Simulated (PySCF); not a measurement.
# P2 (SMILES P#P): BLYP/def2-TZVPPD

What is the vertical ionisation energy of P2 at BLYP/def2-TZVPPD? Input form: a Python script.

The results are computed with PySCF 2.14.0.

1 further run of the same task is left out (set aside as unsound or not needed).

**Measured values to compare with.**

From NIST CCCBDB, for the gas: vertical ionisation energy 10.62 eV.

The runs below are set against these values where they give the same quantity.

## 1. The molecule

P2 has 2 atoms, charge 0, and is taken as a singlet. SMILES: `P#P`. Geometry: the measured bond length.

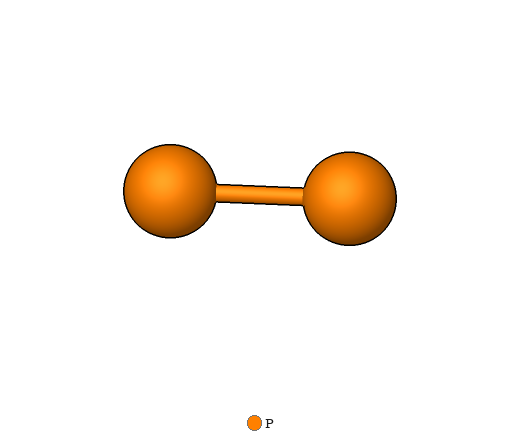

Viewed from a chosen angle; phosphorus orange.

## 2. The energy at BLYP/def2-TZVPPD

File input.py:

```python
from pyscf import gto, dft

mol = gto.M(
    atom=[
    ('P', (0.000000, 0.000000, 0.000000)),
    ('P', (0.000000, 0.000000, 1.893400)),
],
    max_memory=1860,
    spin=0,
    verbose=3,
    basis='def2-tzvppd',
    charge=0,
)

ks = dft.RKS(mol)
ks.xc = 'blyp'
ks.conv_tol = 1e-10
ks.grids.level = 5
ks.kernel()
if not ks.converged:
    ks = ks.newton().run(ks.mo_coeff, ks.mo_occ)

energy = ks.e_tot
print('E = %.10f Eh' % energy)
```

Run with:

```console
$ OMP_NUM_THREADS=1 python input.py
```

Log:

```text
converged SCF energy = -682.723044350828
E = -682.7230443508 Eh
```

Run time: 6.6 s. Hardware: 1 thread of Intel Xeon Platinum 8259CL at 2.50GHz (Skylake/Cascade Lake), shared host; peak memory 0.45 GiB.

## 3. The doublet cation

File calc.py:

```python
from pyscf import gto, dft

mol = gto.Mole()
mol.atom = [
    ('P', (0.000000, 0.000000, 0.000000)),
    ('P', (0.000000, 0.000000, 1.893400)),
]
mol.charge = 1
mol.verbose = 4
mol.spin = 1
mol.max_memory = 1860
mol.basis = 'def2-tzvppd'
mol.build()

mf = dft.UKS(mol, xc='blyp')
mf.conv_tol = 1e-10
mf.grids.level = 5
mf.kernel()
if not mf.converged:
    mf = mf.newton().run(mf.mo_coeff, mf.mo_occ)

energy = mf.e_tot
print(f'total energy: {energy:.8f} hartree')
```

Run with:

```console
$ OMP_NUM_THREADS=1 python calc.py
```

Log:

```text
PySCF version 2.14.0

[INPUT] num. atoms = 2
[INPUT] num. electrons = 29
[INPUT] charge = 1
[INPUT] spin (= nelec alpha-beta = 2S) = 1
[INPUT] symmetry False subgroup None
[INPUT] Mole.unit = angstrom
[INPUT] Symbol           X                Y                Z      unit          X                Y                Z       unit  Magmom
[INPUT]  1 P      0.000000000000   0.000000000000   0.000000000000 AA    0.000000000000   0.000000000000   0.000000000000 Bohr   0.0
[INPUT]  2 P      0.000000000000   0.000000000000   1.893400000000 AA    0.000000000000   0.000000000000   3.578007444251 Bohr   0.0

nuclear repulsion = 62.8841620666526
number of shells = 32
number of NR pGTOs = 138
number of NR cGTOs = 96
basis = def2-tzvppd
ecp = {}

******** <class 'pyscf.dft.uks.UKS'> ********
method = UKS
initial guess = minao
damping factor = 0
level_shift factor = 0
DIIS = <class 'pyscf.scf.diis.CDIIS'>
diis_start_cycle = 1
diis_space = 8
diis_damp = 0
SCF conv_tol = 1e-10
SCF conv_tol_grad = None
SCF max_cycles = 50
direct_scf = True
direct_scf_tol = 1e-13
number electrons alpha = 15  beta = 14
XC library pyscf.dft.libxc version 7.0.0
    S. Lehtola, C. Steigemann, M. J.T. Oliveira, and M. A.L. Marques.,  SoftwareX 7, 1–5 (2018)
XC functionals = blyp
    A. D. Becke.,  Phys. Rev. A 38, 3098 (1988)
    C. Lee, W. Yang, and R. G. Parr.,  Phys. Rev. B 37, 785 (1988)
    B. Miehlich, A. Savin, H. Stoll, and H. Preuss.,  Chem. Phys. Lett. 157, 200 (1989)
radial grids:
    Treutler-Ahlrichs [JCP 102, 346 (1995); DOI:10.1063/1.469408] (M4) radial grids

becke partition: Becke, JCP 88, 2547 (1988); DOI:10.1063/1.454033
pruning grids: <function nwchem_prune>
grids dens level: 5
symmetrized grids: False
atomic radii adjust function: <function treutler_atomic_radii_adjust>
small_rho_cutoff = 0
Set gradient conv threshold to 1e-05
tot grids = 87176
init E= -682.821923119577
[... the frontier-level lines of each cycle are left out ...]



cycle= 1 E= -682.330085762958  delta_E= 0.492  |g|= 0.178  |ddm|= 0.968
cycle= 2 E= -682.341685764541  delta_E= -0.0116  |g|= 0.106  |ddm|= 0.336
cycle= 3 E= -682.344114014785  delta_E= -0.00243  |g|= 0.00833  |ddm|= 0.114
cycle= 4 E= -682.344135007476  delta_E= -2.1e-05  |g|= 0.00381  |ddm|= 0.00803
cycle= 5 E= -682.344140705032  delta_E= -5.7e-06  |g|= 0.00117  |ddm|= 0.00395
cycle= 6 E= -682.34414154315  delta_E= -8.38e-07  |g|= 0.000184  |ddm|= 0.00153
cycle= 7 E= -682.344141566686  delta_E= -2.35e-08  |g|= 1.48e-05  |ddm|= 0.000266
cycle= 8 E= -682.344141566872  delta_E= -1.85e-10  |g|= 2.88e-06  |ddm|= 3.27e-05
cycle= 9 E= -682.344141566879  delta_E= -6.82e-12  |g|= 3.81e-07  |ddm|= 5.77e-06
Extra cycle  E= -682.344141566878  delta_E= 6.82e-13  |g|= 3.73e-07  |ddm|= 1.73e-06
converged SCF energy = -682.344141566878  <S^2> = 0.75256361  2S+1 = 2.002562
total energy: -682.34414157 hartree
```

It took 9.6 s on 1 thread of Intel Xeon Platinum 8259CL at 2.50GHz (Skylake/Cascade Lake), shared host; peak memory 0.46 GiB.

## 4. Results

Level: BLYP/def2-TZVPPD.

| quantity | value |
| --- | --- |
| singlet P2: total energy | -682.72304 Eh |
| singlet P2: dipole moment | 0.00 D |
| singlet P2: HOMO energy | -6.87 eV |
| singlet P2: LUMO energy | -3.23 eV |
| singlet P2: HOMO–LUMO gap | 3.64 eV |
| doublet cation: total energy | -682.34414 Eh |
| doublet cation: HOMO energy (highest over α and β) | -13.99 eV |
| doublet cation: LUMO energy (lowest over α and β) | -13.78 eV |
| doublet cation: ⟨S²⟩ | 0.753 |
| vertical ionisation energy (to the doublet cation) | 10.310 eV |

**Reading.** The vertical ionisation energy comes to 10.31 eV (995 kJ/mol). −ε(HOMO) before ionisation, 6.87 eV, is 3.44 eV below this ionisation energy. The measured vertical value is 10.62 eV (NIST CCCBDB): this level is 0.31 eV (2.9 %) too low.
